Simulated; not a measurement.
**Geometry relaxation of C₂H₇NOSi**

System: C₂H₇NOSi, SMILES NC([SiH3])=CO.
Method: RKS PBE0-D4/def2-TZVP.

The geometry: PBE-D4/def2-SVP start. Figures and captions count atoms from 1; the log counts them from 0 in places.

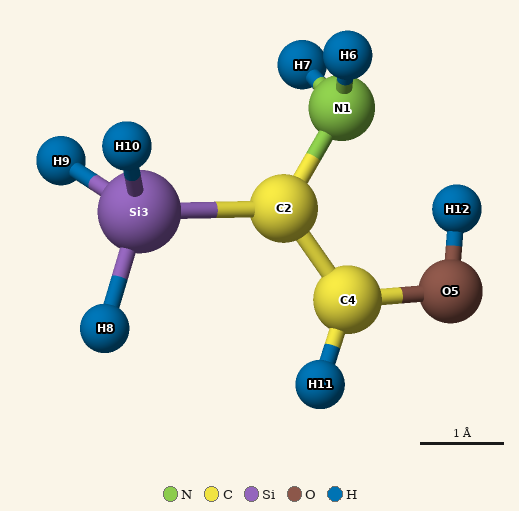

*The input geometry (ball-and-stick view, seen at a tilt; atoms are numbered from 1 in the order of the input).*

Input file:
```yaml
crystal:
  periodic: [false, false, false]
  atoms:
    - {symbol: N, position_ang: [-0.685984, 1.328136, 0.019945]}
    - {symbol: C, position_ang: [-0.104263, -0.004173, -0.072382]}
    - {symbol: Si, position_ang: [1.463231, -0.508385, 0.799626]}
    - {symbol: C, position_ang: [-0.847519, -0.831842, -0.870889]}
    - {symbol: O, position_ang: [-1.964822, -0.400870, -1.463940]}
    - {symbol: H, position_ang: [-0.038827, 2.052264, -0.320554]}
    - {symbol: H, position_ang: [-0.913898, 1.579720, 0.991453]}
    - {symbol: H, position_ang: [1.784049, -1.947017, 0.488904]}
    - {symbol: H, position_ang: [1.339732, -0.346471, 2.297146]}
    - {symbol: H, position_ang: [2.631068, 0.355429, 0.382598]}
    - {symbol: H, position_ang: [-0.592436, -1.883371, -1.081047]}
    - {symbol: H, position_ang: [-1.993232, 0.551479, -1.136761]}
basis:
  gaussian: {orbitals: def2-TZVP}
hamiltonian: {xc: pbe0, dispersion: d4}
relax: {f_tol: 0.005, max_steps: 150}
```

Machine: 4 threads of Arm Neoverse V1, 23 GiB of memory available, shared host.

Launch command:
```bash
dft run in.yaml --threads 4 --pin off --events-out ev --progress --plain --max-ram 10444MiB
```

Output:
```
Functional definition: PBE0
  name "PBE0"
  cite "Adamo & Barone, J. Chem. Phys. 110, 6158 (1999) doi:10.1063/1.478522"
  cite "Perdew, Burke & Ernzerhof, Phys. Rev. Lett. 77, 3865 (1996) doi:10.1103/PhysRevLett.77.3865"
  parent pbe
  parameter a = 0.25
  parameter kappa = 0.804
  parameter beta = 0.06672455060314922
  exchange = (1 - a)*pbe_x(kappa = kappa, mu = beta*pi^2/3) + a*exact_x
  correlation = pbe_c(beta = beta)
1242 factors; their error is unknown
mean field evaluation 1: about -13587.3456 eV, gradient 6.0e1 eV
mean field evaluation 2: about -13581.2257 eV, gradient 7.9e1 eV
mean field evaluation 4: about -13594.5812 eV, gradient 3.0e0 eV
mean field evaluation 8: about -13594.6001 eV, gradient 1.5e-1 eV
mean field evaluation 16: about -13594.6363 eV, gradient 4.0e-4 eV
mean field -13594.63628969 eV, -499.5936688706 hartree, gradient 3.1e-5 eV, S^2 0.000000; 0 other end points of the search recorded, 0 dependent functions left out
the calculation of the forces begins
reference -13594.63632224 eV, -499.5936700669 hartree; 24, 24 occupied and 179, 179 virtual orbitals, 1242 factors
relax step   1: F+E_penalty+E_count = -13594.84245849 eV  Δ(F+E_penalty+E_count) = +0.000e0 eV  max|allowed force component| = 7.339e-1 eV/Å  Δτ_max = 0.0000 Å  (30 SCF iters, accepted)
these checks for a lower state are left out or cut short: starts, cluster_reference, orbital_swaps, neighbouring_geometries, increment
1242 factors; their error is unknown
mean field -13594.69121083 eV, -499.5956871852 hartree, gradient 1.3e-5 eV, S^2 0.000000; 0 other end points of the search recorded, 0 dependent functions left out
the calculation of the forces begins
reference -13594.69124326 eV, -499.5956883771 hartree; 24, 24 occupied and 179, 179 virtual orbitals, 1242 factors
relax step   2: F+E_penalty+E_count = -13594.89862890 eV  Δ(F+E_penalty+E_count) = -5.617e-2 eV  max|allowed force component| = 3.671e-1 eV/Å  Δτ_max = 0.0371 Å  (33 SCF iters, accepted)
these checks for a lower state are left out or cut short: starts, cluster_reference, orbital_swaps, neighbouring_geometries, increment
1242 factors; their error is unknown
mean field evaluation 32: about -13594.7022 eV, gradient 1.2e-5 eV
mean field -13594.70220198 eV, -499.5960911026 hartree, gradient 1.2e-5 eV, S^2 0.000000; 0 other end points of the search recorded, 0 dependent functions left out
the calculation of the forces begins
reference -13594.70223440 eV, -499.5960922939 hartree; 24, 24 occupied and 179, 179 virtual orbitals, 1242 factors
relax step   3: F+E_penalty+E_count = -13594.90996515 eV  Δ(F+E_penalty+E_count) = -1.134e-2 eV  max|allowed force component| = 9.421e-2 eV/Å  Δτ_max = 0.0335 Å  (33 SCF iters, accepted)
these checks for a lower state are left out or cut short: starts, cluster_reference, orbital_swaps, neighbouring_geometries, increment
1242 factors; their error is unknown
mean field -13594.70488074 eV, -499.5961895454 hartree, gradient 1.3e-5 eV, S^2 0.000000; 0 other end points of the search recorded, 0 dependent functions left out
the calculation of the forces begins
reference -13594.70491318 eV, -499.5961907375 hartree; 24, 24 occupied and 179, 179 virtual orbitals, 1242 factors
relax step   4: F+E_penalty+E_count = -13594.91261093 eV  Δ(F+E_penalty+E_count) = -2.646e-3 eV  max|allowed force component| = 5.812e-2 eV/Å  Δτ_max = 0.0277 Å  (33 SCF iters, accepted)
these checks for a lower state are left out or cut short: starts, cluster_reference, orbital_swaps, neighbouring_geometries, increment
1242 factors; their error is unknown
mean field -13594.70574049 eV, -499.5962211406 hartree, gradient 1.3e-5 eV, S^2 0.000000; 0 other end points of the search recorded, 0 dependent functions left out
the calculation of the forces begins
reference -13594.70577295 eV, -499.5962223333 hartree; 24, 24 occupied and 179, 179 virtual orbitals, 1242 factors
relax step   5: F+E_penalty+E_count = -13594.91319981 eV  Δ(F+E_penalty+E_count) = -5.889e-4 eV  max|allowed force component| = 9.566e-2 eV/Å  Δτ_max = 0.0318 Å  (32 SCF iters, accepted)
these checks for a lower state are left out or cut short: starts, cluster_reference, orbital_swaps, neighbouring_geometries, increment
1242 factors; their error is unknown
mean field -13594.70613616 eV, -499.5962356812 hartree, gradient 1.3e-5 eV, S^2 0.000000; 0 other end points of the search recorded, 0 dependent functions left out
the calculation of the forces begins
reference -13594.70616863 eV, -499.5962368744 hartree; 24, 24 occupied and 179, 179 virtual orbitals, 1242 factors
relax step   6: F+E_penalty+E_count = -13594.91360793 eV  Δ(F+E_penalty+E_count) = -4.081e-4 eV  max|allowed force component| = 2.066e-2 eV/Å  Δτ_max = 0.0077 Å  (34 SCF iters, accepted)
these checks for a lower state are left out or cut short: starts, cluster_reference, orbital_swaps, neighbouring_geometries, increment
1242 factors; their error is unknown
mean field -13594.70613215 eV, -499.5962355336 hartree, gradient 1.3e-5 eV, S^2 0.000000; 0 other end points of the search recorded, 0 dependent functions left out
the calculation of the forces begins
reference -13594.70616461 eV, -499.5962367268 hartree; 24, 24 occupied and 179, 179 virtual orbitals, 1242 factors
relax step   7: F+E_penalty+E_count = -13594.91362619 eV  Δ(F+E_penalty+E_count) = -1.826e-5 eV  max|allowed force component| = 9.414e-3 eV/Å  Δτ_max = 0.0017 Å  (35 SCF iters, accepted)
these checks for a lower state are left out or cut short: starts, cluster_reference, orbital_swaps, neighbouring_geometries, increment
1242 factors; their error is unknown
mean field evaluation 64: about -13594.7059 eV, gradient 4.7e-1 eV
mean field -13594.70614122 eV, -499.5962358671 hartree, gradient 1.3e-5 eV, S^2 0.000000; 0 other end points of the search recorded, 0 dependent functions left out
the calculation of the forces begins
reference -13594.70617369 eV, -499.5962370603 hartree; 24, 24 occupied and 179, 179 virtual orbitals, 1242 factors
relax step   8: F+E_penalty+E_count = -13594.91363401 eV  Δ(F+E_penalty+E_count) = -7.822e-6 eV  max|allowed force component| = 4.305e-3 eV/Å  Δτ_max = 0.0016 Å  (33 SCF iters, accepted)
```

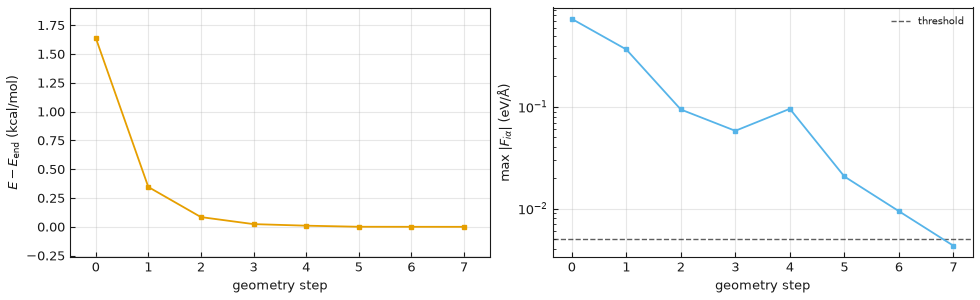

*Progress of the relaxation, step by step (the first geometry is step 0 here and step 1 in the log).*

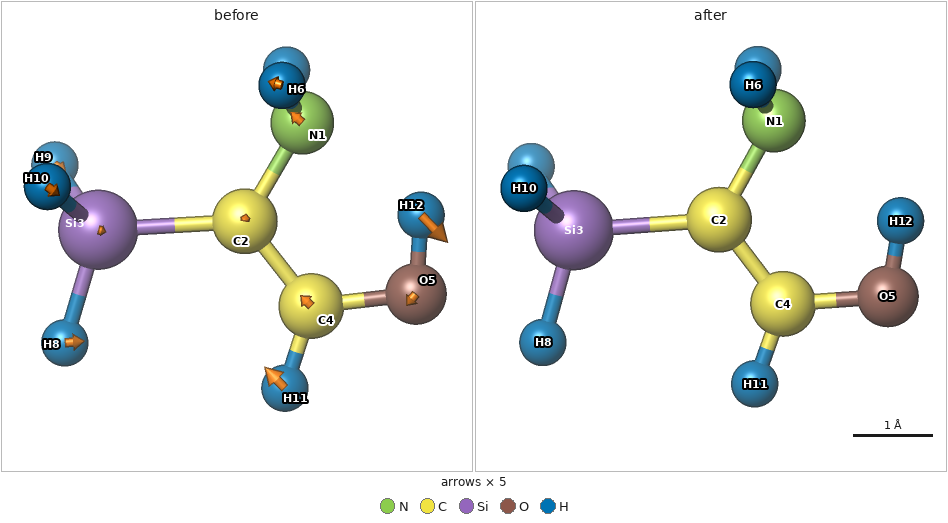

*Before (left) and after (right) the relaxation, at one scale (ball-and-stick view, seen on its broad side). The orange arrows give the displacements, magnified 5 times.*

H12 moves most after the best rigid fit: 0.099 Å. Largest moves by element: H 0.099 Å, N 0.041 Å, O 0.040 Å, C 0.040 Å, Si 0.022 Å. Among the contacts that change: O5–H12 1.007 → 0.979 Å, C2–C4 1.369 → 1.343 Å, Si3–H10 1.511 → 1.491 Å, C4–H11 1.102 → 1.084 Å. Among the angles that change: C4–O5–H12 100.6° → 103.8°, N1–C2–C4 111.9° → 114.1°. After 7 geometry steps the energy has fallen by 1.64 kcal/mol. The largest force component goes from 0.73 to 0.0043 eV/Å. (Atoms are counted from 1 in the order of the input.)

```
1242 factors; their error is unknown
mean field -13594.70614122 eV, -499.5962358671 hartree, gradient 1.3e-5 eV, S^2 0.000000; 1 other end points of the search recorded, 0 dependent functions left out
the calculation of the forces begins
reference -13594.70617369 eV, -499.5962370603 hartree; 24, 24 occupied and 179, 179 virtual orbitals, 1242 factors
Total energy: -13594.91366648 eV, -499.6038622796 hartree
Atom 0 at    -0.659508     1.346401     0.045404 Å, force     0.001211    -0.001316     0.000122 eV/Å
Atom 1 at    -0.107254     0.015097    -0.066414 Å, force    -0.002611    -0.004305    -0.003027 eV/Å
Atom 2 at     1.445392    -0.509586     0.786868 Å, force     0.002168    -0.000014     0.001446 eV/Å
Atom 3 at    -0.822385    -0.811730    -0.847076 Å, force    -0.000606    -0.000824    -0.000845 eV/Å
Atom 4 at    -1.943163    -0.434808    -1.463665 Å, force     0.000316     0.000750     0.000582 eV/Å
Atom 5 at    -0.012620     2.050037    -0.290630 Å, force     0.000393     0.002135     0.000156 eV/Å
Atom 6 at    -0.883381     1.580030     1.005500 Å, force    -0.000344     0.001483     0.001214 eV/Å
Atom 7 at     1.738604    -1.932634     0.467386 Å, force    -0.001356     0.000804    -0.000626 eV/Å
Atom 8 at     1.321669    -0.352660     2.264720 Å, force     0.000281     0.000444     0.000768 eV/Å
Atom 9 at     2.598507     0.336911     0.365267 Å, force     0.000677     0.000570     0.000218 eV/Å
Atom 10 at    -0.546030    -1.842856    -1.035449 Å, force    -0.000305     0.001593     0.000363 eV/Å
Atom 11 at    -2.052732     0.500696    -1.197812 Å, force     0.000176    -0.001321    -0.000371 eV/Å
Dipole moment:     0.058609     0.289932     0.144523 e Å
```

Trajectory as extended XYZ (Å, eV, eV/Å), 8 frames, from step=1 to step=8:
```
12
Properties=species:S:1:pos:R:3:forces:R:3 step=1 energy=-13594.84246
N    -0.6860    1.3281    0.0199    0.4397   0.3945   0.4349
C    -0.1043   -0.0042   -0.0724   -0.5040  -0.5276  -0.5277
Si    1.4632   -0.5084    0.7996    0.0210  -0.0248   0.0056
C    -0.8475   -0.8318   -0.8709    0.5699   0.1895   0.4509
O    -1.9648   -0.4009   -1.4639    0.3519   0.6694   0.4791
H    -0.0388    2.0523   -0.3206   -0.3848  -0.4769   0.1755
H    -0.9139    1.5797    0.9915    0.1259  -0.2016  -0.5916
H     1.7840   -1.9470    0.4889   -0.0960   0.3154   0.0511
H     1.3397   -0.3465    2.2971   -0.0085  -0.0288  -0.3431
H     2.6311    0.3554    0.3826   -0.2862  -0.1797   0.0670
H    -0.5924   -1.8834   -1.0810   -0.1231   0.6045   0.1369
H    -1.9932    0.5515   -1.1368   -0.1059  -0.7339  -0.3384
12
Properties=species:S:1:pos:R:3:forces:R:3 step=2 energy=-13594.89863
N    -0.6765    1.3270    0.0260    0.2218   0.1510   0.2014
C    -0.1025   -0.0023   -0.0703   -0.1665  -0.1559  -0.1669
Si    1.4544   -0.5097    0.7932   -0.0594   0.0255  -0.0306
C    -0.8318   -0.8239   -0.8574    0.2029   0.0507   0.1550
O    -1.9473   -0.4048   -1.4540    0.0924   0.3355   0.1838
H    -0.0333    2.0401   -0.3116   -0.1149  -0.1412   0.0295
H    -0.9015    1.5714    0.9882    0.0176  -0.0702  -0.1696
H     1.7606   -1.9350    0.4778   -0.0157   0.0750   0.0172
H     1.3184   -0.3462    2.2738    0.0199  -0.0126  -0.0788
H     2.6019    0.3513    0.3696   -0.0547  -0.0532   0.0305
H    -0.5719   -1.8617   -1.0589   -0.0410   0.1626   0.0308
H    -1.9934    0.5386   -1.1423   -0.1024  -0.3671  -0.2024
12
Properties=species:S:1:pos:R:3:forces:R:3 step=3 energy=-13594.90997
N    -0.6665    1.3328    0.0349    0.0482  -0.0082   0.0298
C    -0.1053    0.0022   -0.0701   -0.0131   0.0562   0.0117
Si    1.4464   -0.5077    0.7886    0.0040  -0.0115  -0.0013
C    -0.8271   -0.8182   -0.8520    0.0220  -0.0044   0.0115
O    -1.9438   -0.4146   -1.4556    0.0170   0.0217   0.0197
H    -0.0244    2.0389   -0.3033    0.0189   0.0169  -0.0227
H    -0.8915    1.5712    0.9930   -0.0169  -0.0024   0.0300
H     1.7496   -1.9280    0.4735    0.0045  -0.0273  -0.0066
H     1.3194   -0.3480    2.2645   -0.0087   0.0018   0.0243
H     2.5948    0.3447    0.3707    0.0163   0.0152  -0.0137
H    -0.5613   -1.8493   -1.0475    0.0021  -0.0421  -0.0131
H    -2.0134    0.5209   -1.1625   -0.0942  -0.0159  -0.0696
12
Properties=species:S:1:pos:R:3:forces:R:3 step=4 energy=-13594.91261
N    -0.6600    1.3390    0.0417   -0.0007  -0.0288  -0.0122
C    -0.1057    0.0073   -0.0684   -0.0096   0.0581   0.0149
Si    1.4451   -0.5087    0.7872    0.0124  -0.0099   0.0045
C    -0.8244   -0.8152   -0.8494   -0.0129   0.0017  -0.0048
O    -1.9433   -0.4244   -1.4591    0.0053  -0.0046   0.0007
H    -0.0166    2.0432   -0.2972    0.0226   0.0232  -0.0087
H    -0.8854    1.5744    1.0002   -0.0052   0.0077   0.0322
H     1.7454   -1.9295    0.4705    0.0058  -0.0227  -0.0041
H     1.3158   -0.3497    2.2631    0.0036   0.0019   0.0243
H     2.5926    0.3433    0.3661    0.0218   0.0113  -0.0028
H    -0.5538   -1.8458   -1.0406    0.0045  -0.0450  -0.0149
H    -2.0326    0.5110   -1.1799   -0.0476   0.0072  -0.0290
12
Properties=species:S:1:pos:R:3:forces:R:3 step=5 energy=-13594.91320
N    -0.6604    1.3478    0.0454    0.0110  -0.0152   0.0041
C    -0.1110    0.0161   -0.0683    0.0957  -0.0633   0.0437
Si    1.4445   -0.5080    0.7870   -0.0425   0.0117  -0.0237
C    -0.8240   -0.8125   -0.8483   -0.0034   0.0103  -0.0089
O    -1.9439   -0.4366   -1.4664   -0.0299   0.0258  -0.0013
H    -0.0064    2.0469   -0.2862   -0.0077   0.0221  -0.0140
H    -0.8757    1.5774    1.0084   -0.0217   0.0156   0.0073
H     1.7397   -1.9311    0.4693   -0.0022   0.0013  -0.0010
H     1.3202   -0.3495    2.2648   -0.0006   0.0009  -0.0031
H     2.5969    0.3395    0.3646   -0.0038  -0.0006   0.0008
H    -0.5482   -1.8433   -1.0374    0.0160  -0.0061   0.0096
H    -2.0546    0.4983   -1.1989   -0.0110  -0.0024  -0.0135
12
Properties=species:S:1:pos:R:3:forces:R:3 step=6 energy=-13594.91361
N    -0.6590    1.3455    0.0455    0.0097   0.0145   0.0111
C    -0.1072    0.0139   -0.0668   -0.0017   0.0100   0.0011
Si    1.4457   -0.5101    0.7870    0.0004   0.0072   0.0014
C    -0.8230   -0.8117   -0.8477   -0.0147  -0.0048  -0.0051
O    -1.9442   -0.4339   -1.4637    0.0111  -0.0207  -0.0041
H    -0.0121    2.0494   -0.2909   -0.0078  -0.0097   0.0052
H    -0.8823    1.5794    1.0061    0.0033  -0.0032  -0.0125
H     1.7409   -1.9328    0.4686   -0.0019  -0.0008  -0.0014
H     1.3219   -0.3515    2.2646   -0.0026  -0.0024   0.0014
H     2.5978    0.3381    0.3663    0.0015  -0.0008  -0.0032
H    -0.5475   -1.8429   -1.0363   -0.0010  -0.0003  -0.0023
H    -2.0538    0.5014   -1.1987    0.0037   0.0110   0.0084
12
Properties=species:S:1:pos:R:3:forces:R:3 step=7 energy=-13594.91363
N    -0.6587    1.3458    0.0457   -0.0047  -0.0094  -0.0058
C    -0.1073    0.0140   -0.0666   -0.0061   0.0056  -0.0020
Si    1.4455   -0.5092    0.7871    0.0004  -0.0047   0.0001
C    -0.8231   -0.8122   -0.8473    0.0024   0.0038  -0.0039
O    -1.9436   -0.4344   -1.4640    0.0023   0.0052   0.0064
H    -0.0120    2.0493   -0.2905    0.0061   0.0045  -0.0044
H    -0.8821    1.5798    1.0057   -0.0025  -0.0001   0.0086
H     1.7396   -1.9321    0.4680    0.0004  -0.0005   0.0000
H     1.3206   -0.3521    2.2649    0.0022   0.0012  -0.0007
H     2.5980    0.3381    0.3650   -0.0006   0.0002   0.0019
H    -0.5469   -1.8432   -1.0367   -0.0011   0.0009   0.0022
H    -2.0528    0.5011   -1.1973    0.0011  -0.0066  -0.0025
12
Properties=species:S:1:pos:R:3:forces:R:3 step=8 energy=-13594.91363
N    -0.6595    1.3464    0.0454    0.0012  -0.0013   0.0001
C    -0.1073    0.0151   -0.0664   -0.0026  -0.0043  -0.0030
Si    1.4454   -0.5096    0.7869    0.0022   0.0000   0.0014
C    -0.8224   -0.8117   -0.8471   -0.0006  -0.0008  -0.0008
O    -1.9432   -0.4348   -1.4637    0.0003   0.0008   0.0006
H    -0.0126    2.0500   -0.2906    0.0004   0.0021   0.0002
H    -0.8834    1.5800    1.0055   -0.0003   0.0015   0.0012
H     1.7386   -1.9326    0.4674   -0.0014   0.0008  -0.0006
H     1.3217   -0.3527    2.2647    0.0003   0.0004   0.0008
H     2.5985    0.3369    0.3653    0.0007   0.0006   0.0002
H    -0.5460   -1.8429   -1.0354   -0.0003   0.0016   0.0004
H    -2.0527    0.5007   -1.1978    0.0002  -0.0013  -0.0004
```

Results in brief:

- outcome: converged
- total energy: −13594.9137 eV
- mean-field energy: −13594.7062 eV
- dispersion energy: −0.2075 eV
- SCF solution under orbital rotations: stable
- largest force (length of the vector) at the end: 0.006 eV/Å
- dipole moment: 1.58 D
- wall time: 29 s (CPU time 1.8 min)
- peak memory: 0.5 GiB
